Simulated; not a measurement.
# C: a relaxation, part 3 of 3

This session takes C and sets out to relax the bulk, then relax bulk Zr.

DFT LDA, scalar-relativistic, plane waves, PAW.

## Step 8: Relaxing cell and atoms (Zr)

Contents of input.yaml:

```yaml
crystal:
  lattice:
    - [3.23923141, 0.0, 0.0]
    - [-1.61961571, 2.80525669, 0.0]
    - [0.0, 0.0, 5.17222]
  atoms:
    - { symbol: Zr, position: [0.33333333, 0.66666667, 0.25] }
    - { symbol: Zr, position: [0.66666667, 0.33333333, 0.75] }
basis:
  ecutwfc: 420
kpoints:
  mp_grid: { grid: [12, 12, 8] }
hamiltonian:
  xc: lda
scf:
  occupations: { method: gaussian, width: 0.1 }
output:
  forces: true
  stress: true
  eigenvalues: true
relax:
  adjacent_minimum: "off"
  f_tol: 0.005
  max_steps: 80
  cell: { stress_tol: 0.05 }
```

Command:

```sh
$ dft run input.yaml --threads 8 --pin off --max-ram 28672MiB --backend cpu --events-out ev --progress --plain --runs-dir out
```

Standard output:

```text
Warning: RAYON_NUM_THREADS=8 ignored (pool sized by the plan → 8); use --threads N
Engine: dft, x86_64-unknown-linux-gnu
Pseudopotentials: kind: paw
Pseudopotential: Zr, paw, valence charge 12, recommended cutoff 420 eV (normal), Zr.paw
Functional definition: SPW92
  exchange = slater_x
  correlation = pw_c
Crystal: 2 atoms, lattice volume = 46.999 Å³
Basis set: ecut = 420 eV, 941 PW (Γ)
Bands: 16, of which v1, the nominal top of the filled ones, is band 12 counted from 1 (11 counted from 0)
Symmetry: 24 space group operations
Space group: P63/mmc (ITA 194), of the structure as read, at distance tolerance 3.6e-5 Å
k-points: 95 of 1152
Non-local potential: Zr, projectors of the file, l = 0: 3, l = 1: 2, l = 2: 2, l = 3: 2
PAW form: soft (Blöchl's): semilocal exchange-correlation on the pseudo side does not see the compensation charge
PAW frozen core: Zr, regenerated for the run's functional, and the local potential with it (the file was generated under x = pbe(κ = 0.804, μ = 0.2195149727645171), c = pbe(β = 0.06672455060314922))
PAW one-centre angular grid: Zr, 590 points (default); XC on 64 Gauss nodes
Initial density: superposition of atomic densities (neutral atoms: chi_scale 0, normalization atom), corrected by the library's trained network
Initial wavefunctions: pseudopotential atomic-orbital guess
Functional: x = slater, c = lda
SCF iter   1: F=—  HF=-8154.853010 eV  |F-HF|=—  |Δ(HF+E_count)|=         —  Δρ=5.59e-3  dr2=4.75e-3  ethr=1.77e-3  ⟨swp⟩=4.8  Hψ=6449  notcnv=0
preconditioner: auto → Kerker (q_TF=auto, 2.439 Å⁻¹)  [metal: Δε(μ)=0.012 eV  Ē_g=3.092 eV  σ=0.100 eV  W_gap=0.07  n_scr=10 (ndim 8)  ℏωp=15.3 eV  f_vac=0.000  D(μ)=2.32/eV (n_scr^D=22)]
SCF iter   2: F=—  HF=-8154.851760 eV  |F-HF|=—  |Δ(HF+E_count)|=   1.25e-3  Δρ=3.14e-3  dr2=1.59e-3  ethr=1.98e-5  ⟨swp⟩=1.8  Hψ=3113  notcnv=0
SCF iter   3: F=—  HF=-8154.851719 eV  |F-HF|=—  |Δ(HF+E_count)|=   4.14e-5  Δρ=3.74e-4  dr2=3.44e-5  ethr=6.64e-6  ⟨swp⟩=2.3  Hψ=2625  notcnv=0
SCF iter   4: F=—  HF=-8154.851711 eV  |F-HF|=—  |Δ(HF+E_count)|=   7.87e-6  Δρ=9.44e-5  dr2=4.04e-6  ethr=1.43e-7  ⟨swp⟩=2.5  Hψ=2707  notcnv=0
SCF iter   5: F=—  HF=-8154.851711 eV  |F-HF|=—  |Δ(HF+E_count)|=   3.37e-7  Δρ=3.04e-5  dr2=4.01e-7  ethr=1.68e-8  ⟨swp⟩=1.6  Hψ=1632  notcnv=0
SCF iter   6: F=-8154.851710 eV  HF=-8154.851711 eV  |F-HF|=8.71e-9  |Δ(HF+E_count)|=   1.27e-7  Δρ=7.36e-6  dr2=1.44e-8  ethr=4.17e-10  ⟨swp⟩=4.2  Hψ=5428  notcnv=0
SCF 1 converged in 6 iterations: F = -8154.851710 eV  dr2 = 1.44e-8
relax step   1: F+E_penalty+E_count = -8154.85171050 eV  Δ(F+E_penalty+E_count) = +0.000e0 eV  max|allowed force component| = 8.789e-17 eV/Å  Δτ_max = 0.0000 Å  P = -6.872 GPa  Ω = 46.999 Å³  (6 SCF iters, dr2 threshold 1.00e-7 eV, accepted)
Crystal: 2 atoms, lattice volume = 40.484 Å³
Basis set: ecut = 420 eV, 785 PW (Γ)
Initial density: handed on by an earlier stage of this run
Initial wavefunctions: those handed on with the density
iter 1 solved again at ethr=4.80e-6 eV; its pass at ethr=3.10e-3 eV (dr2=1.15e-3 eV) is discarded
SCF iter   1: F=—  HF=-8154.848894 eV  |F-HF|=—  |Δ(HF+E_count)|=         —  Δρ=2.33e-3  dr2=1.20e-3  ethr=4.80e-6  ⟨swp⟩=2.1  Hψ=11159  notcnv=0
preconditioner: auto → none  [metal: Δε(μ)=0.040 eV  Ē_g=3.514 eV  σ=0.100 eV  W_gap=0.22  n_scr=8 (ndim 8)  ℏωp=16.5 eV  f_vac=0.000  D(μ)=2.04/eV (n_scr^D=22)]
SCF iter   2: F=—  HF=-8154.849090 eV  |F-HF|=—  |Δ(HF+E_count)|=   1.96e-4  Δρ=8.59e-4  dr2=1.10e-4  ethr=4.80e-6  ⟨swp⟩=2.2  Hψ=2606  notcnv=0
SCF iter   3: F=—  HF=-8154.849289 eV  |F-HF|=—  |Δ(HF+E_count)|=   1.98e-4  Δρ=1.77e-4  dr2=4.22e-6  ethr=4.60e-7  ⟨swp⟩=2.1  Hψ=2605  notcnv=0
iter 4 did not close the SCF: its close was put off for the readings that it lacked (scf_convergence_deferred on its scf_iter line)
SCF iter   4: F=-8154.849301 eV  HF=-8154.849301 eV  |F-HF|=2.92e-9  |Δ(HF+E_count)|=   1.23e-5  Δρ=1.12e-5  dr2=1.51e-8  ethr=1.76e-8  ⟨swp⟩=2.7  Hψ=2279  notcnv=0
iter 5 did not close the SCF: its close was put off for the readings that it lacked (scf_convergence_deferred on its scf_iter line)
SCF iter   5: F=-8154.849301 eV  HF=-8154.849301 eV  |F-HF|=1.43e-10  |Δ(HF+E_count)|=   4.52e-9  Δρ=2.17e-6  dr2=4.93e-10  ethr=6.30e-11  ⟨swp⟩=2.5  Hψ=2742  notcnv=0
SCF iter   6: F=-8154.849301 eV  HF=-8154.849301 eV  |F-HF|=8.19e-12  |Δ(HF+E_count)|=  8.73e-11  Δρ=2.91e-7  dr2=1.54e-11  ethr=2.05e-12  ⟨swp⟩=1.0  Hψ=4546  notcnv=0
SCF 2 converged in 6 iterations: F = -8154.849301 eV  dr2 = 1.54e-11
relax step   2: F+E_penalty+E_count = -8154.84930098 eV  Δ(F+E_penalty+E_count) = +2.410e-3 eV  max|allowed force component| = 1.284e-16 eV/Å  Δτ_max = 0.0000 Å  P = +8.643 GPa  Ω = 40.484 Å³  energy of the carried Pulay correction = +6.921e-4 eV  (6 SCF iters, dr2 threshold 2.00e-7 eV, rejected (line search))
Crystal: 2 atoms, lattice volume = 43.857 Å³
Basis set: ecut = 420 eV, 845 PW (Γ)
iter 1 solved again at ethr=1.86e-6 eV; its pass at ethr=3.10e-3 eV (dr2=4.46e-4 eV) is discarded
SCF iter   1: F=—  HF=-8154.928432 eV  |F-HF|=—  |Δ(HF+E_count)|=         —  Δρ=1.41e-3  dr2=5.44e-4  ethr=1.86e-6  ⟨swp⟩=2.1  Hψ=11008  notcnv=0
preconditioner: auto → none  [metal: Δε(μ)=0.008 eV  Ē_g=3.280 eV  σ=0.100 eV  W_gap=0.04  n_scr=8 (ndim 8)  ℏωp=15.9 eV  f_vac=0.000  D(μ)=2.33/eV (n_scr^D=22)]
SCF iter   2: F=—  HF=-8154.928440 eV  |F-HF|=—  |Δ(HF+E_count)|=   7.73e-6  Δρ=4.79e-4  dr2=4.00e-5  ethr=1.86e-6  ⟨swp⟩=2.0  Hψ=2605  notcnv=0
SCF iter   3: F=—  HF=-8154.928505 eV  |F-HF|=—  |Δ(HF+E_count)|=   6.52e-5  Δρ=1.15e-4  dr2=2.08e-6  ethr=1.67e-7  ⟨swp⟩=2.1  Hψ=2594  notcnv=0
SCF iter   4: F=—  HF=-8154.928511 eV  |F-HF|=—  |Δ(HF+E_count)|=   6.32e-6  Δρ=6.49e-6  dr2=6.53e-9  ethr=8.68e-9  ⟨swp⟩=2.9  Hψ=2382  notcnv=0
SCF iter   5: F=—  HF=-8154.928511 eV  |F-HF|=—  |Δ(HF+E_count)|=   2.01e-9  Δρ=1.32e-6  dr2=2.55e-10  ethr=2.72e-11  ⟨swp⟩=2.6  Hψ=2760  notcnv=0
SCF iter   6: F=-8154.928511 eV  HF=-8154.928511 eV  |F-HF|=2.73e-12  |Δ(HF+E_count)|=  5.73e-11  Δρ=2.10e-7  dr2=8.95e-12  ethr=1.00e-12  ⟨swp⟩=5.5  Hψ=6185  notcnv=0
SCF 3 converged in 6 iterations: F = -8154.928511 eV  dr2 = 8.95e-12
relax step   3: F+E_penalty+E_count = -8154.92851147 eV  Δ(F+E_penalty+E_count) = -7.680e-2 eV  max|allowed force component| = 1.203e-16 eV/Å  Δτ_max = 0.0000 Å  P = -0.625 GPa  Ω = 43.857 Å³  energy of the carried Pulay correction = +3.207e-4 eV  (6 SCF iters, accepted)
Crystal: 2 atoms, lattice volume = 43.566 Å³
iter 1 solved again at ethr=1.06e-8 eV; its pass at ethr=3.10e-3 eV (dr2=2.55e-6 eV) is discarded
SCF iter   1: F=—  HF=-8154.929065 eV  |F-HF|=—  |Δ(HF+E_count)|=         —  Δρ=1.08e-4  dr2=2.64e-6  ethr=1.06e-8  ⟨swp⟩=3.9  Hψ=11003  notcnv=0
preconditioner: auto → none  [metal: Δε(μ)=0.010 eV  Ē_g=3.302 eV  σ=0.100 eV  W_gap=0.06  n_scr=8 (ndim 8)  ℏωp=15.9 eV  f_vac=0.000  D(μ)=2.31/eV (n_scr^D=22)]
SCF iter   2: F=—  HF=-8154.929066 eV  |F-HF|=—  |Δ(HF+E_count)|=   3.99e-7  Δρ=4.10e-5  dr2=2.80e-7  ethr=1.06e-8  ⟨swp⟩=2.7  Hψ=2645  notcnv=0
iter 3 did not close the SCF: its close was put off for the readings that it lacked (scf_convergence_deferred on its scf_iter line)
SCF iter   3: F=-8154.929066 eV  HF=-8154.929066 eV  |F-HF|=2.28e-8  |Δ(HF+E_count)|=   3.98e-7  Δρ=8.09e-6  dr2=9.95e-9  ethr=1.17e-9  ⟨swp⟩=3.0  Hψ=2257  notcnv=0
iter 4 did not close the SCF: its close was put off for the readings that it lacked (scf_convergence_deferred on its scf_iter line)
SCF iter   4: F=-8154.929066 eV  HF=-8154.929066 eV  |F-HF|=5.46e-12  |Δ(HF+E_count)|=   2.34e-8  Δρ=6.09e-7  dr2=5.04e-11  ethr=4.15e-11  ⟨swp⟩=2.9  Hψ=2091  notcnv=0
iter 5 did not close the SCF: its close was put off for the readings that it lacked (scf_convergence_deferred on its scf_iter line)
SCF iter   5: F=-8154.929066 eV  HF=-8154.929066 eV  |F-HF|=3.64e-12  |Δ(HF+E_count)|=  2.18e-11  Δρ=6.29e-8  dr2=4.88e-13  ethr=1.00e-12  ⟨swp⟩=1.0  Hψ=1527  notcnv=0
SCF iter   6: F=-8154.929066 eV  HF=-8154.929066 eV  |F-HF|=0.00e0  |Δ(HF+E_count)|=    0.00e0  Δρ=9.39e-9  dr2=1.23e-14  ethr=1.00e-12  ⟨swp⟩=1.0  Hψ=3420  notcnv=0
SCF 4 converged in 6 iterations: F = -8154.929066 eV  dr2 = 1.23e-14
relax step   4: F+E_penalty+E_count = -8154.92906618 eV  Δ(F+E_penalty+E_count) = -5.547e-4 eV  max|allowed force component| = 3.701e-17 eV/Å  Δτ_max = 0.0000 Å  P = +0.054 GPa  Ω = 43.566 Å³  energy of the carried Pulay correction = +3.516e-4 eV  (6 SCF iters, dr2 threshold 2.00e-7 eV, accepted)
Crystal: 2 atoms, lattice volume = 43.588 Å³
iter 1 solved again at ethr=8.93e-11 eV; its pass at ethr=3.10e-3 eV (dr2=2.14e-8 eV) is discarded
SCF iter   1: F=—  HF=-8154.929068 eV  |F-HF|=—  |Δ(HF+E_count)|=         —  Δρ=9.74e-6  dr2=2.77e-8  ethr=8.93e-11  ⟨swp⟩=3.2  Hψ=10369  notcnv=0
preconditioner: auto → none  [metal: Δε(μ)=0.010 eV  Ē_g=3.301 eV  σ=0.100 eV  W_gap=0.06  n_scr=8 (ndim 8)  ℏωp=15.9 eV  f_vac=0.000  D(μ)=2.32/eV (n_scr^D=22)]
iter 2 did not close the SCF: its close was put off for the readings that it lacked (scf_convergence_deferred on its scf_iter line)
SCF iter   2: F=-8154.929068 eV  HF=-8154.929068 eV  |F-HF|=2.08e-9  |Δ(HF+E_count)|=   1.73e-9  Δρ=3.72e-6  dr2=2.42e-9  ethr=8.93e-11  ⟨swp⟩=2.7  Hψ=2574  notcnv=0
iter 3 did not close the SCF: its close was put off for the readings that it lacked (scf_convergence_deferred on its scf_iter line)
SCF iter   3: F=-8154.929068 eV  HF=-8154.929068 eV  |F-HF|=1.85e-10  |Δ(HF+E_count)|=   2.19e-9  Δρ=8.00e-7  dr2=8.46e-11  ethr=1.01e-11  ⟨swp⟩=2.3  Hψ=2184  notcnv=0
iter 4 did not close the SCF: its close was put off for the readings that it lacked (scf_convergence_deferred on its scf_iter line)
SCF iter   4: F=-8154.929068 eV  HF=-8154.929068 eV  |F-HF|=9.09e-13  |Δ(HF+E_count)|=  1.87e-10  Δρ=4.92e-8  dr2=5.63e-13  ethr=1.00e-12  ⟨swp⟩=1.0  Hψ=1520  notcnv=0
iter 5 did not close the SCF: its close was put off for the readings that it lacked (scf_convergence_deferred on its scf_iter line)
SCF iter   5: F=-8154.929068 eV  HF=-8154.929068 eV  |F-HF|=9.09e-13  |Δ(HF+E_count)|=  9.09e-13  Δρ=6.50e-9  dr2=8.09e-15  ethr=1.00e-12  ⟨swp⟩=1.0  Hψ=1520  notcnv=0
SCF iter   6: F=-8154.929068 eV  HF=-8154.929068 eV  |F-HF|=5.46e-12  |Δ(HF+E_count)|=  3.64e-12  Δρ=1.65e-9  dr2=4.67e-16  ethr=1.00e-12  ⟨swp⟩=1.0  Hψ=3420  notcnv=0
SCF 5 converged in 6 iterations: F = -8154.929068 eV  dr2 = 4.67e-16
relax step   5: F+E_penalty+E_count = -8154.92906815 eV  Δ(F+E_penalty+E_count) = -1.971e-6 eV  max|allowed force component| = 4.163e-17 eV/Å  Δτ_max = 0.0000 Å  P = +0.001 GPa  Ω = 43.588 Å³  energy of the carried Pulay correction = +3.492e-4 eV  (6 SCF iters, dr2 threshold 1.42e-8 eV, accepted)
Initial wavefunctions: pseudopotential atomic-orbital guess (no wavefunctions were taken with the density)
iter 1 solved again at ethr=7.20e-8 eV; its pass at ethr=3.10e-3 eV (dr2=1.73e-5 eV) is discarded
SCF iter   1: F=—  HF=-8154.928792 eV  |F-HF|=—  |Δ(HF+E_count)|=         —  Δρ=4.64e-5  dr2=1.00e-7  ethr=7.20e-8  ⟨swp⟩=3.6  Hψ=11284  notcnv=0
SCF iter   2: F=—  HF=-8154.928792 eV  |F-HF|=—  |Δ(HF+E_count)|=   1.20e-8  Δρ=2.32e-5  dr2=2.43e-8  ethr=4.18e-10  ⟨swp⟩=1.3  Hψ=1642  notcnv=0
SCF iter   3: F=—  HF=-8154.928792 eV  |F-HF|=—  |Δ(HF+E_count)|=   3.60e-8  Δρ=4.76e-7  dr2=5.50e-11  ethr=1.01e-10  ⟨swp⟩=1.0  Hψ=1520  notcnv=0
iter 4 did not close the SCF: its close was put off for the readings that it lacked (scf_convergence_deferred on its scf_iter line)
SCF iter   4: F=-8154.928792 eV  HF=-8154.928792 eV  |F-HF|=3.64e-12  |Δ(HF+E_count)|=  3.64e-11  Δρ=9.61e-8  dr2=8.64e-13  ethr=1.00e-12  ⟨swp⟩=2.2  Hψ=2523  notcnv=0
iter 5 did not close the SCF: its close was put off for the readings that it lacked (scf_convergence_deferred on its scf_iter line)
SCF iter   5: F=-8154.928792 eV  HF=-8154.928792 eV  |F-HF|=1.82e-12  |Δ(HF+E_count)|=  1.82e-12  Δρ=1.98e-8  dr2=2.58e-14  ethr=1.00e-12  ⟨swp⟩=1.0  Hψ=1520  notcnv=0
iter 6 did not close the SCF: its close was put off for the readings that it lacked (scf_convergence_deferred on its scf_iter line)
SCF iter   6: F=-8154.928792 eV  HF=-8154.928792 eV  |F-HF|=1.82e-12  |Δ(HF+E_count)|=  1.82e-12  Δρ=3.00e-9  dr2=1.36e-15  ethr=1.00e-12  ⟨swp⟩=1.0  Hψ=1520  notcnv=0
iter 7 did not close the SCF: its close was put off for the readings that it lacked (scf_convergence_deferred on its scf_iter line)
SCF iter   7: F=-8154.928792 eV  HF=-8154.928792 eV  |F-HF|=0.00e0  |Δ(HF+E_count)|=  1.82e-12  Δρ=5.48e-10  dr2=2.36e-17  ethr=1.00e-12  ⟨swp⟩=1.0  Hψ=1520  notcnv=0
SCF iter   8: F=-8154.928792 eV  HF=-8154.928792 eV  |F-HF|=0.00e0  |Δ(HF+E_count)|=  1.82e-12  Δρ=1.96e-10  dr2=2.82e-18  ethr=1.00e-12  ⟨swp⟩=1.7  Hψ=3578  notcnv=0
SCF 6 converged in 8 iterations: F = -8154.928792 eV  dr2 = 2.82e-18
relax step   6: F+E_penalty+E_count = -8154.92879160 eV  Δ(F+E_penalty+E_count) = +2.766e-4 eV  max|allowed force component| = 4.163e-17 eV/Å  Δτ_max = 0.0000 Å  P = -0.006 GPa  Ω = 43.588 Å³  stress off target by 1.21e-2 GPa  SCF on the basis re-selected at this cell (its energy is not comparable with the rows above)  (8 SCF iters)
basis re-selected at this cell: Δ(F+E_penalty+E_count) = +2.766e-4 eV, ΔP = -0.007 GPa vs the last step (what re-selecting the basis moved, of the pressure what is left beyond the Pulay correction that the steps carried, after the strain that the cell walked since its last selection, with what the two solves' SCF thresholds leave and, on support functions, any second-order correction that the steps lacked; it is no measure of the basis error at this ecutwfc). This SCF's stress stands 1.21e-2 GPa from its target on what of the cell is left free (relax.cell.stress_tol is 5.00e-2 GPa) and its largest allowed force component is 4.16e-17 eV/Å (relax.f_tol is 5.00e-3 eV/Å): within both
SCF converged after 8 iterations
Free energy (F): -8154.928792 eV
Harris-Foulkes:  -8154.928792 eV  (|F-HF|=0.00e0)
Internal energy: -8154.917207 eV  (E = F + TS)
E sigma→0 (E₀):  -8154.922999 eV
Entropy (-TS):   -0.011584 eV (-5.792 meV/atom)
Fermi energy:    14.832137 eV
--- Per-component energies (eV) ---
  E_band       = -170.814003
  E_kinetic    = 669.569890
  E_local      = -1201.488657  (includes V_loc(G=0)·N_el)
  E_nonlocal   = 170.247957
  E_hartree    = 370.516165
  E_xc         = -321.612662
  E_vxc        = -382.098183  (∫ρ·V_xc dr)
  E_paw        = -5698.993787  (= ΣΔE_a)
  E_vpaw       = -168.077386  (= ΣTr[D̂ρ^β])
  E_aug_tail   = 0.000047  (compensation charges beyond the density's cutoff)
  E_ewald      = -2143.896963
  E_core_change = 0.740802  (= ΣΔE_core)
  E_smearing   = -0.011584  (= −TS)
  E_closure    = 0.000000  (closes the sum)
  Σ components = -8154.928792   (vs F -8154.928792, Δ=0.00e0)
--- Forces (eV/Å), atoms counted from 1 ---
  atom   1  Zr    -0.00000000     0.00000000    -0.00000000
  atom   2  Zr     0.00000000    -0.00000000     0.00000000
  max |Σ_I F_I| component: 2.78e-17 eV/Å
--- Stress (GPa, compression-positive) ---
       -0.012137      -0.000000       0.000000
       -0.000000      -0.012137      -0.000000
        0.000000      -0.000000       0.005279
  P = ⅓ Tr σ = -0.0063 GPa (-0.063 kbar)
--- Band table (eV; the first three rows and the last of 95) ---
  k-point 0: bands = ["-33.7478", "-33.5477", "-12.4451", "-11.3656", "-11.3656", "-11.2073", "-11.1977", "-11.1977", "9.0791", "11.6091", "15.6850", "15.6850", "15.7736", "16.2843", "16.4225", "16.4225"]
  k-point 1: bands = ["-33.7403", "-33.5554", "-12.4014", "-11.3593", "-11.3593", "-11.2584", "-11.2042", "-11.2042", "9.2195", "11.6130", "15.6149", "15.6149", "15.6681", "16.0112", "16.3188", "16.3188"]
  k-point 2: bands = ["-33.7190", "-33.5775", "-12.2756", "-11.4019", "-11.3413", "-11.3413", "-11.2226", "-11.2226", "9.6189", "11.5744", "15.3916", "15.4197", "15.5129", "15.5129", "16.0732", "16.0732"]
  k-point 94: bands = ["-33.5172", "-33.5172", "-12.1651", "-12.1651", "-11.8917", "-11.8917", "-11.4057", "-11.4057", "13.2455", "13.2455", "13.4968", "13.4968", "14.8986", "14.8986", "16.9236", "16.9236"]
--- Relaxed structure (5 steps of the walk, 4 accepted, 1 SCFs on fresh bases) ---
  F+E_penalty+E_count = -8154.92879160 eV   max|allowed force component| = 4.163e-17 eV/Å   (the final SCF, on the basis selected at the relaxed cell)
  cell:  # Å, volume = 43.5878 Å³
    - [3.15340666397876, 2.810265743611792e-9, 2.5593187967806118e-27]
    - [-1.5767033344231416, 2.730930278063613, 2.4870661982929487e-18]
    - [2.1162170017382958e-33, 4.585553110015057e-18, 5.061442117187196]
  atoms:
    - { symbol: Zr, position: [0.3333333333333333, 0.6666666666666667, 0.24999999999999997] }
    - { symbol: Zr, position: [0.6666666666666666, 0.3333333333333333, 0.75] }
```

Run time: 4 s. Hardware: 8 threads of Intel Xeon Platinum 8259CL at 2.50GHz (Skylake/Cascade Lake), shared host; peak memory 0.46 GiB.

Relaxation path:

| step | E - E(step 1) (eV/cell) | largest force component (eV/Å) | pressure (GPa) | volume (Å³) |
| --- | --- | --- | --- | --- |
| 1 | 0.0000 | 0.0000 | -6.87 | 47.00 |
| 2 | 0.0024 | 0.0000 | 8.64 | 40.48 |
| 3 | -0.0768 | 0.0000 | -0.62 | 43.86 |
| 4 | -0.0774 | 0.0000 | 0.05 | 43.57 |
| 5 | -0.0774 | 0.0000 | 0.00 | 43.59 |
| 6 | -0.0771 | 0.0000 | -0.01 | 43.59 |

Step 1 is the start. Step 6 repeats the geometry before it on a plane-wave basis chosen anew for that cell, so its energy need not be comparable with the rows above. Step 2 was tried and not accepted.

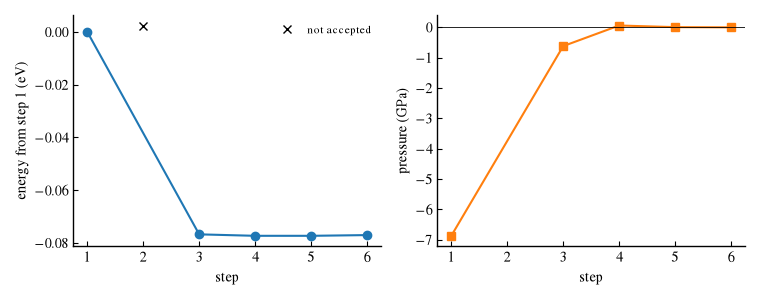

Energy and pressure along the relaxation.

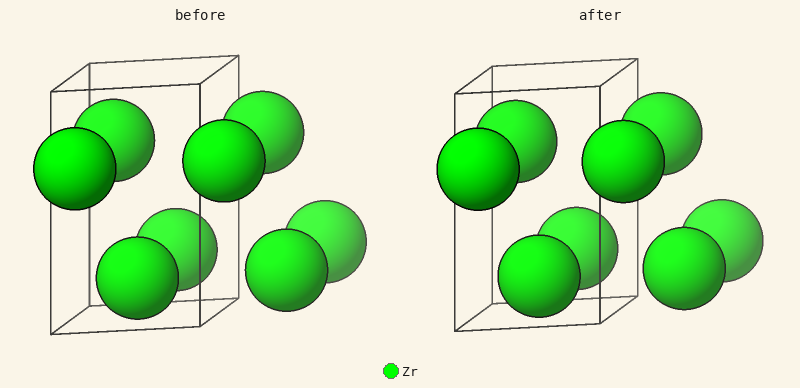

Before and after, at one scale.

|  | before | after | change |
| --- | --- | --- | --- |
| a (Å) | 3.239 | 3.153 | -2.6 % |
| b (Å) | 3.239 | 3.153 | -2.6 % |
| c (Å) | 5.172 | 5.061 | -2.1 % |
| volume (Å³/atom) | 23.50 | 21.79 | -7.3 % |
| shortest distance (Å) | 3.191 | 3.118 | -2.3 % |
| space group (0.01 Å) | P6_3/mmc | P6_3/mmc | same |

Forces and stress were held to the start's 24 operations: a distortion of lower symmetry was not tested.

## Step 9: Changing settings: ecutwfc 550 eV

Contents of input.yaml:

```yaml
crystal:
  lattice:
    - [3.153406664, 2.8e-09, 0.0]
    - [-1.5767033344, 2.7309302781, 0.0]
    - [0.0, 0.0, 5.0614421172]
  atoms:
    - { symbol: Zr, position: [0.3333333333, 0.6666666667, 0.25] }
    - { symbol: Zr, position: [0.6666666667, 0.3333333333, 0.75] }
basis:
  ecutwfc: "550 eV"
kpoints:
  mp_grid: { grid: [12, 12, 8] }
hamiltonian:
  xc: lda
scf:
  occupations: { method: gaussian, width: 0.1 }
output:
  forces: true
  eigenvalues: true
  stress: true
```

Command:

```sh
$ dft run input.yaml --threads 8 --pin off --max-ram 28672MiB --backend cpu --events-out ev --progress --plain --runs-dir out
```

Standard output, shortened:

```text
Warning: RAYON_NUM_THREADS=8 ignored (pool sized by the plan → 8); use --threads N
[...]
[... 3 set-up lines as earlier in the session ...]
[...]
Crystal: 2 atoms, lattice volume = 43.588 Å³
Basis set: ecut = 550 eV, 1267 PW (Γ)
Bands: 16, of which v1, the nominal top of the filled ones, is band 12 counted from 1 (11 counted from 0)
[... 1 set-up line as earlier in the session ...]
[...]
  atom   2  Zr    -0.00000000    -0.00000000     0.00000000
[...]
--- Stress (GPa, compression-positive) ---
       -0.013817      -0.000000       0.000000
       -0.000000      -0.013817       0.000000
        0.000000       0.000000       0.003151
  P = ⅓ Tr σ = -0.0082 GPa (-0.082 kbar)
--- Band table (eV; the first three rows and the last of 95) ---
  k-point 0: bands = ["-33.7479", "-33.5478", "-12.4452", "-11.3657", "-11.3657", "-11.2074", "-11.1978", "-11.1978", "9.0791", "11.6091", "15.6850", "15.6850", "15.7736", "16.2843", "16.4225", "16.4225"]
[...]
```

It took 0.99 s on 8 threads of Intel Xeon Platinum 8259CL at 2.50GHz (Skylake/Cascade Lake), shared host; peak memory 0.45 GiB.

| run | ending | energy change | pressure (GPa) | gap (eV) | force (eV/Å) | cycles | time |
| --- | --- | --- | --- | --- | --- | --- | --- |
| step 8 | converged | 0 | 0.0 | 0.00 | 0.00 | - | 4 s |
| variant | converged | -0.3 meV/atom | 0.0 | 0.00 | 0.00 | 6 | 0.99 s |

Changing the cutoff hardly moves the energy: -0.3 meV/atom.

## Step 10: What came out

This closing draws on all 3 parts.

```
                         quantity                                                                      value
bulk: relaxed cell (conventional)  a = 3.532 Å, b = 3.532 Å, c = 3.532 Å, α = 90.00°, β = 90.00°, γ = 90.00°
       bulk: space group (0.01 Å)                                                            Fd-3m (No. 227)
                     bulk: volume                                                               5.51 Å³/atom
```

**Reading.** Relaxation lowered the bulk's volume by 2.9 %. LDA usually gives cells that are too small. A measured lattice constant a of C is 3.567 Å (powder; quoted in “Characterization of the Materials Synthesized by High Pressure-High Temperature Treatment of a Polymer Derived t-BC2N Ceramic”, 2011, pmc:5448883); the calculated 3.532 Å misses it by -1.0 %. That is the cell relaxed with LDA, without thermal expansion or zero-point motion.
